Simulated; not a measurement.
## SiC (Moissanite 3C): band edges against volume

How do the gap and the masses of SiC (Moissanite 3C) follow its volume? The cell was relaxed beforehand at this level; its volume lies 0.1 % under that of the starting entry.

Method: DFT r2SCAN, scalar-relativistic, plane waves, PAW; PAW set soft_1.

## (1) The structure

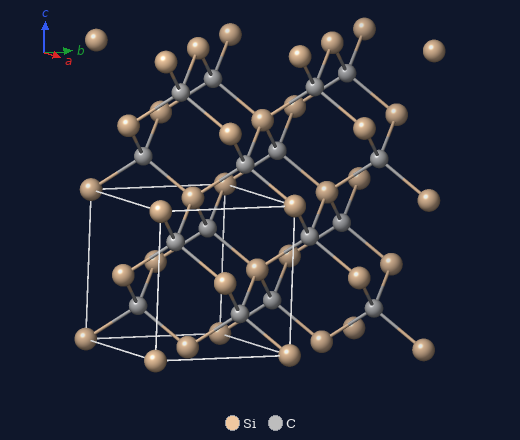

Start, viewed slightly off an axis; silicon light orange, carbon light grey. 1×2×2 cells are drawn. This picture shows the conventional cell, with its axes. Bonds to atoms that aren't drawn are left out. Some periodic images of atoms are drawn too.

## (2) Tighter thresholds

The runs that follow take small differences, which need a base closer to rest than an ordinary relaxation gives.

Contents of input.yaml:

```yaml
crystal:
  lattice:
    - [0.0, 2.1783313211, 2.1783313211]
    - [2.1783313211, 0.0, 2.1783313211]
    - [2.1783313211, 2.1783313211, 0.0]
  atoms:
    - { symbol: Si, position: [0.0, 0.0, 0.0] }
    - { symbol: C, position: [0.75, 0.75, 0.75] }
kpoints:
  mp_grid: { grid: [8, 8, 8] }
hamiltonian:
  xc: r2scan
  pseudopotentials: { kind: paw, paw: { folder: soft_1 } }
scf:
  occupations: { method: fixed }
output:
  forces: true
  stress: true
  eigenvalues: true
relax:
  adjacent_minimum: "off"
  f_tol: 0.001
  max_steps: 60
  cell: { stress_tol: 0.01 }
```

Launch:

```bash
> dft run input.yaml --threads 4 --pin off --max-ram 9216MiB --backend cpu --events-out ev --progress --plain --runs-dir out
```

Numbers of over 12 decimals in the logs are rounded to 6 here.

Log:

```text
Engine: dft, x86_64-unknown-linux-gnu
Pseudopotentials: kind: paw
Pseudopotential: Si, paw, valence charge 4, recommended cutoff 500 eV (meta_gga), soft_1/Si.paw
Pseudopotential: C, paw, valence charge 4, recommended cutoff 500 eV (meta_gga), soft_1/C.paw
Functional definition: r2SCAN
  parameter k0 = 0.174
  parameter k1 = 0.065
  parameter a1 = 4.9479
[...]
--- Relaxed structure (1 steps of the walk, 1 accepted, 1 SCFs on fresh bases) ---
  F+E_penalty+E_count = -891.32933789 eV   max|allowed force component| = 3.423e-16 eV/Å   (the final SCF, on the basis selected at the relaxed cell)
  cell:  # Å, volume = 20.6729 Å³
    - [0.0, 2.1783313211, 2.1783313211]
    - [2.1783313211, 0.0, 2.1783313211]
    - [2.1783313211, 2.1783313211, 0.0]
  atoms:
    - { symbol: Si, position: [0.0, 0.0, 0.0] }
    - { symbol: C, position: [0.75, 0.75, 0.75] }
[key lines of the parts left out:]
SCF converged after 4 iterations
Free energy (F): -891.329338 eV
Fermi energy:    9.376792 eV
P = ⅓ Tr σ = -0.0030 GPa (-0.030 kbar)
```

It took 1.2 s on 4 threads of Intel Xeon Platinum 8375C at 2.90GHz (Ice Lake), shared host; peak memory 0.4 GiB; 3.5 s of CPU time.

Little changed from the start: no atom moved by 0.005 Å and no cell edge by 0.1 %.

This step gave:

* free energy: -891.3293 eV
* pressure: -0.003011 GPa
* energy per atom: -445.6647 eV
* volume per atom: 10.34 Å³/atom
* VBM k: 0, 0, 0
* CBM k: 0, -0.5, -0.5
* gap on the ground-state mesh: 1.711 eV
* direct gap on the ground-state mesh: 5.051 eV

## (3) Cell, V/V0 = 1

A self-consistent run at this geometry gives its density, potential and energy.

The unstrained member of the series.

input.yaml, the sections that differ from step 2:

```yaml
scf:
  occupations: { method: gaussian, width: 0.02 }
# crystal, kpoints, hamiltonian, output: as in step 2
# relax: removed
```

Log:

```text
[...]
Crystal: 2 atoms, lattice volume = 20.673 Å³
Basis set: ecut = 500 eV, 531 PW (Γ), exchange–correlation on 96×96×96 points (64 copies of the dense FFT grid, shifted against one another)
Bands: 8, of which v1, the nominal top of the filled ones, is band 4 counted from 1 (3 counted from 0)
Symmetry: 24 space group operations
[...]
k-points: 29 of 512 (time reversal used)
[...]
Free energy (F): -891.329338 eV
[...]
Internal energy: -891.329338 eV  (E = F + TS)
E sigma→0 (E₀):  -891.329338 eV
Fermi energy:    10.232056 eV
[...]
--- Stress (GPa, compression-positive) ---
       -0.003153       0.000000      -0.000000
        0.000000      -0.003153       0.000000
       -0.000000       0.000000      -0.003153
  P = ⅓ Tr σ = -0.0032 GPa (-0.032 kbar)
--- Band table (eV; the first three rows and the last of 29) ---
[...]
[key lines of the parts left out:]
SCF converged after 7 iterations
```

Elapsed: 0.65 s, on 4 threads; peak memory 0.39 GiB; 1.9 s of CPU time.

The pressure is 0.00 GPa.

The run ends at a pressure of 0.00 GPa.

## (4) Band edges, V/V0 = 1

The curvature is taken from levels at small steps around each extremum, in 13 directions and at two step lengths.

input.yaml, the sections that differ from step 3:

```yaml
scf:
  occupations: { method: gaussian, width: 0.01 }
  n_extra_bands: 8
output:
  eigenvalues: true
  eigenstates:
    kpoints:
      - [0.0, -0.5, -0.5]
      - [0.0, -0.497226462, -0.497226462]
      - [0.002773538, -0.5, -0.497226462]
      - [0.002773538, -0.497226462, -0.5]
      - [0.001961187, -0.498038813, -0.496077626]
      - [-0.001961187, -0.498038813, -0.5]
      - [0.001961187, -0.496077626, -0.498038813]
      - [-0.001961187, -0.5, -0.498038813]
      [... 98 more points cut here ...]
checkpoint:
  read: start.run
  write: ck
  compress: false
  write_wavefunctions: false
  write_every: 100000
# crystal, kpoints, hamiltonian: as in step 3
```

Log:

```text
[...]
Crystal: 2 atoms, lattice volume = 20.673 Å³
Basis set: ecut = 500 eV, 531 PW (Γ), exchange–correlation on 96×96×96 points (64 copies of the dense FFT grid, shifted against one another)
Bands: 12, of which v1, the nominal top of the filled ones, is band 4 counted from 1 (3 counted from 0)
Symmetry: 24 space group operations
[...]
k-points: 29 of 512 (time reversal used)
[...]
Fermi energy:    10.232065 eV
[...]
--- Band table (eV; the first three rows and the last of 29) ---
  k-point 0: bands = [-6.8163, 9.3768, 9.3768, 9.3768, 16.1743, 17.2273, 17.2273, 17.2273, ... 4 higher]
  k-point 1: bands = [-6.5007, 7.8299, 9.1663, 9.1663, 16.4121, 17.5995, 17.5995, 17.8475, ... 4 higher]
  k-point 2: bands = [-5.5803, 4.9004, 8.7404, 8.7404, 15.9225, 17.8541, 17.8541, 19.5279, ... 4 higher]
  k-point 28: bands = [-1.5066, 2.1317, 4.1922, 4.5552, 15.0924, 19.4835, 19.6018, 19.8336, ... 4 higher]
[key lines of the parts left out:]
SCF converged after 2 iterations
Free energy (F): -891.329338 eV
```

It took 1.1 s on 4 threads; peak memory 0.36 GiB; 3.7 s of CPU time.

Principal masses from central differences at 0.008 and 0.03 1/Å; none where several bands meet, where no mass tensor could be fitted or where the gap at the point is too small for a parabola. Band extrema:

```
      band  point  k1    k2    k3  valleys in the zone  degeneracy  E - E_VBM (eV)  direct gap there (eV)  m1 (m_e)  m2 (m_e)  m3 (m_e)  DOS mass of one valley (m_e)  conductivity mass (m_e)  non-parabolicity (1/eV)
conduction      X   0  -0.5  -0.5                    3           1            1.71                  5.051     0.226     0.226     0.641                          0.32                    0.288                        -
   valence      Γ   0     0     0                    1           3               0                  6.798         -         -         -                             -                        -                        -
```

The gap is 1.710 eV. Spin–orbit coupling, left out, would remix the top valence bands.

## (5) Cell, V/V0 = 0.98

The volume is imposed; shape and ions relax where symmetry leaves them free.

The cell differs from the one that the last finished run ended in (a 3.081 → 3.060 Å, b 3.081 → 3.060 Å, c 3.081 → 3.060 Å).

input.yaml, the sections that differ from step 4:

```yaml
crystal:
  lattice:
    - [0.0, 2.1637112073, 2.1637112073]
    - [2.1637112073, 0.0, 2.1637112073]
    - [2.1637112073, 2.1637112073, 0.0]
  atoms:
    - { symbol: Si, position: [0.0, 0.0, 0.0] }
    - { symbol: C, position: [0.75, 0.75, 0.75] }
scf:
  occupations: { method: gaussian, width: 0.02 }
output:
  forces: true
  stress: true
  eigenvalues: true
# kpoints, hamiltonian: as in step 4
# checkpoint: removed
```

Log:

```text
[...]
Crystal: 2 atoms, lattice volume = 20.259 Å³
Basis set: ecut = 500 eV, 531 PW (Γ), exchange–correlation on 96×96×96 points (64 copies of the dense FFT grid, shifted against one another)
Bands: 8, of which v1, the nominal top of the filled ones, is band 4 counted from 1 (3 counted from 0)
Symmetry: 24 space group operations
[...]
k-points: 29 of 512 (time reversal used)
[...]
Free energy (F): -891.323289 eV
[...]
Internal energy: -891.323289 eV  (E = F + TS)
E sigma→0 (E₀):  -891.323289 eV
Fermi energy:    10.480564 eV
[...]
--- Stress (GPa, compression-positive) ---
        4.776228      -0.000000       0.000000
       -0.000000       4.776228       0.000000
       -0.000000       0.000000       4.776228
  P = ⅓ Tr σ = 4.7762 GPa (47.762 kbar)
--- Band table (eV; the first three rows and the last of 29) ---
[...]
[key lines of the parts left out:]
SCF converged after 7 iterations
```

Elapsed: 0.7 s, on 4 threads; peak memory 0.36 GiB.

The pressure is 4.78 GPa.

The run ends at a pressure of 4.78 GPa.

## (6) Band edges, V/V0 = 0.98

input.yaml, the sections that differ from step 5:

```yaml
scf:
  occupations: { method: gaussian, width: 0.01 }
  n_extra_bands: 8
output:
  eigenvalues: true
  eigenstates:
    kpoints:
      - [0.0, 0.5, 0.5]
      - [0.0, 0.502754923, 0.502754923]
      - [0.002754923, 0.5, 0.502754923]
      - [0.002754923, 0.502754923, 0.5]
      - [0.001948025, 0.501948025, 0.503896049]
      - [-0.001948025, 0.501948025, 0.5]
      - [0.001948025, 0.503896049, 0.501948025]
      - [-0.001948025, 0.5, 0.501948025]
      [... 98 more points cut here ...]
checkpoint:
  read: start.run
  write: ck
  compress: false
  write_wavefunctions: false
  write_every: 100000
# crystal, kpoints, hamiltonian: as in step 5
```

Log:

```text
[...]
Crystal: 2 atoms, lattice volume = 20.259 Å³
Basis set: ecut = 500 eV, 531 PW (Γ), exchange–correlation on 96×96×96 points (64 copies of the dense FFT grid, shifted against one another)
Bands: 12, of which v1, the nominal top of the filled ones, is band 4 counted from 1 (3 counted from 0)
Symmetry: 24 space group operations
[...]
k-points: 29 of 512 (time reversal used)
[...]
Fermi energy:    10.480573 eV
[...]
--- Band table (eV; the first three rows and the last of 29) ---
  k-point 0: bands = [-6.7230, 9.6322, 9.6322, 9.6322, 16.6823, 17.6347, 17.6347, 17.6347, ... 4 higher]
  k-point 1: bands = [-6.4024, 8.0796, 9.4211, 9.4211, 16.8734, 18.0105, 18.0105, 18.2987, ... 4 higher]
  k-point 2: bands = [-5.4665, 5.1198, 8.9935, 8.9935, 16.3698, 18.2455, 18.2455, 19.9768, ... 4 higher]
  k-point 28: bands = [-1.3065, 2.3594, 4.3543, 4.7336, 15.3808, 19.9140, 20.0903, 20.1902, ... 4 higher]
[key lines of the parts left out:]
SCF converged after 2 iterations
Free energy (F): -891.323289 eV
```

Elapsed: 1 s, on 4 threads; peak memory 0.36 GiB.

Principal masses from central differences at 0.008 and 0.03 1/Å; none where several bands meet, where no mass tensor could be fitted or where the gap at the point is too small for a parabola. Band extrema:

```
      band  point  k1   k2   k3  valleys in the zone  degeneracy  E - E_VBM (eV)  direct gap there (eV)  m1 (m_e)  m2 (m_e)  m3 (m_e)  DOS mass of one valley (m_e)  conductivity mass (m_e)  non-parabolicity (1/eV)
conduction      X   0  0.5  0.5                    3           1           1.697                  5.077     0.224     0.224     0.635                         0.318                    0.286                        -
   valence      Γ   0    0    0                    1           3               0                   7.05         -         -         -                             -                        -                        -
```

The gap is 1.697 eV, -14 meV against the first member of the series.

## (7) Cell, V/V0 = 1.02

The cell differs from the one that the last finished run ended in (a 3.060 → 3.101 Å, b 3.060 → 3.101 Å, c 3.060 → 3.101 Å).

input.yaml, the sections that differ from step 6:

```yaml
crystal:
  lattice:
    - [0.0, 2.1927577768, 2.1927577768]
    - [2.1927577768, 0.0, 2.1927577768]
    - [2.1927577768, 2.1927577768, 0.0]
  atoms:
    - { symbol: Si, position: [0.0, 0.0, 0.0] }
    - { symbol: C, position: [0.75, 0.75, 0.75] }
scf:
  occupations: { method: gaussian, width: 0.02 }
output:
  forces: true
  stress: true
  eigenvalues: true
# kpoints, hamiltonian: as in step 6
# checkpoint: removed
```

Log:

```text
[...]
Crystal: 2 atoms, lattice volume = 21.086 Å³
Basis set: ecut = 500 eV, 531 PW (Γ), exchange–correlation on 96×96×96 points (64 copies of the dense FFT grid, shifted against one another)
Bands: 8, of which v1, the nominal top of the filled ones, is band 4 counted from 1 (3 counted from 0)
Symmetry: 24 space group operations
[...]
k-points: 29 of 512 (time reversal used)
[...]
Free energy (F): -891.323662 eV
[...]
Internal energy: -891.323662 eV  (E = F + TS)
E sigma→0 (E₀):  -891.323662 eV
Fermi energy:    9.991767 eV
[...]
--- Stress (GPa, compression-positive) ---
       -4.337823       0.000000      -0.000000
        0.000000      -4.337823       0.000000
       -0.000000       0.000000      -4.337823
  P = ⅓ Tr σ = -4.3378 GPa (-43.378 kbar)
--- Band table (eV; the first three rows and the last of 29) ---
[...]
[key lines of the parts left out:]
SCF converged after 7 iterations
```

It took 0.64 s on 4 threads; peak memory 0.36 GiB; 1.8 s of CPU time.

The pressure is -4.34 GPa.

The run ends at a pressure of -4.34 GPa.

## (8) Band edges, V/V0 = 1.02

input.yaml, the sections that differ from step 7:

```yaml
scf:
  occupations: { method: gaussian, width: 0.01 }
  n_extra_bands: 8
output:
  eigenvalues: true
  eigenstates:
    kpoints:
      - [0.0, 0.5, 0.5]
      - [0.0, 0.502791906, 0.502791906]
      - [0.002791906, 0.5, 0.502791906]
      - [0.002791906, 0.502791906, 0.5]
      - [0.001974176, 0.501974176, 0.503948351]
      - [-0.001974176, 0.501974176, 0.5]
      - [0.001974176, 0.503948351, 0.501974176]
      - [-0.001974176, 0.5, 0.501974176]
      [... 98 more points cut here ...]
checkpoint:
  read: start.run
  write: ck
  compress: false
  write_wavefunctions: false
  write_every: 100000
# crystal, kpoints, hamiltonian: as in step 7
```

Log:

```text
[...]
Crystal: 2 atoms, lattice volume = 21.086 Å³
Basis set: ecut = 500 eV, 531 PW (Γ), exchange–correlation on 96×96×96 points (64 copies of the dense FFT grid, shifted against one another)
Bands: 12, of which v1, the nominal top of the filled ones, is band 4 counted from 1 (3 counted from 0)
Symmetry: 24 space group operations
[...]
k-points: 29 of 512 (time reversal used)
[...]
Fermi energy:    9.991773 eV
[...]
--- Band table (eV; the first three rows and the last of 29) ---
  k-point 0: bands = [-6.9058, 9.1300, 9.1300, 9.1300, 15.6810, 16.8345, 16.8345, 16.8345, ... 4 higher]
  k-point 1: bands = [-6.5952, 7.5883, 8.9202, 8.9202, 15.9620, 17.2031, 17.2031, 17.4147, ... 4 higher]
  k-point 2: bands = [-5.6899, 4.6883, 8.4959, 8.4959, 15.4885, 17.4756, 17.4756, 19.0935, ... 4 higher]
  k-point 28: bands = [-1.6992, 1.9119, 4.0357, 4.3832, 14.8136, 19.0660, 19.1294, 19.4894, ... 4 higher]
[key lines of the parts left out:]
SCF converged after 2 iterations
Free energy (F): -891.323662 eV
```

Wall time 1.2 s (4 threads); peak memory 0.36 GiB.

Principal masses from central differences at 0.008 and 0.03 1/Å; none where several bands meet, where no mass tensor could be fitted or where the gap at the point is too small for a parabola. Band extrema:

```
      band  point  k1   k2   k3  valleys in the zone  degeneracy  E - E_VBM (eV)  direct gap there (eV)  m1 (m_e)  m2 (m_e)  m3 (m_e)  DOS mass of one valley (m_e)  conductivity mass (m_e)  non-parabolicity (1/eV)
conduction      X   0  0.5  0.5                    3           1           1.724                  5.026     0.227     0.227     0.648                         0.322                     0.29                        -
   valence      Γ   0    0    0                    1           3               0                  6.551         -         -         -                             -                        -                        -
```

The gap is 1.724 eV, +13 meV against the first member of the series.

## (9) Cell, V/V0 = 0.96

The cell differs from the one that the last finished run ended in (a 3.101 → 3.039 Å, b 3.101 → 3.039 Å, c 3.101 → 3.039 Å).

input.yaml, the sections that differ from step 8:

```yaml
crystal:
  lattice:
    - [0.0, 2.1488908024, 2.1488908024]
    - [2.1488908024, 0.0, 2.1488908024]
    - [2.1488908024, 2.1488908024, 0.0]
  atoms:
    - { symbol: Si, position: [0.0, 0.0, 0.0] }
    - { symbol: C, position: [0.75, 0.75, 0.75] }
scf:
  occupations: { method: gaussian, width: 0.02 }
output:
  forces: true
  stress: true
  eigenvalues: true
# kpoints, hamiltonian: as in step 8
# checkpoint: removed
```

Log:

```text
[...]
Crystal: 2 atoms, lattice volume = 19.846 Å³
Basis set: ecut = 500 eV, 531 PW (Γ), exchange–correlation on 96×96×96 points (64 copies of the dense FFT grid, shifted against one another)
Bands: 8, of which v1, the nominal top of the filled ones, is band 4 counted from 1 (3 counted from 0)
Symmetry: 24 space group operations
[...]
k-points: 29 of 512 (time reversal used)
[...]
Free energy (F): -891.304276 eV
[...]
Internal energy: -891.304276 eV  (E = F + TS)
E sigma→0 (E₀):  -891.304276 eV
Fermi energy:    10.737774 eV
[...]
--- Stress (GPa, compression-positive) ---
       10.047290       0.000000       0.000000
        0.000000      10.047290       0.000000
       -0.000000       0.000000      10.047290
  P = ⅓ Tr σ = 10.0473 GPa (100.473 kbar)
--- Band table (eV; the first three rows and the last of 29) ---
[...]
[key lines of the parts left out:]
SCF converged after 7 iterations
```

Wall time 0.61 s (4 threads); peak memory 0.38 GiB; 1.7 s of CPU time.

The pressure is 10.05 GPa.

The run ends at a pressure of 10.05 GPa.

(Continued in part 2 of 3.)

[Launcher and loader lines and one remark on files are left out of these logs.]

[Logs are printed without paths, hosts, clocks, repeated set-up lines and the standing remarks that a program may print on its own settings, such as how far it seeks lower states.]

[Hosts, paths, dates, database ids (printed as entryN), source tags and the programs' standing remarks are cut or masked in the printed files.]
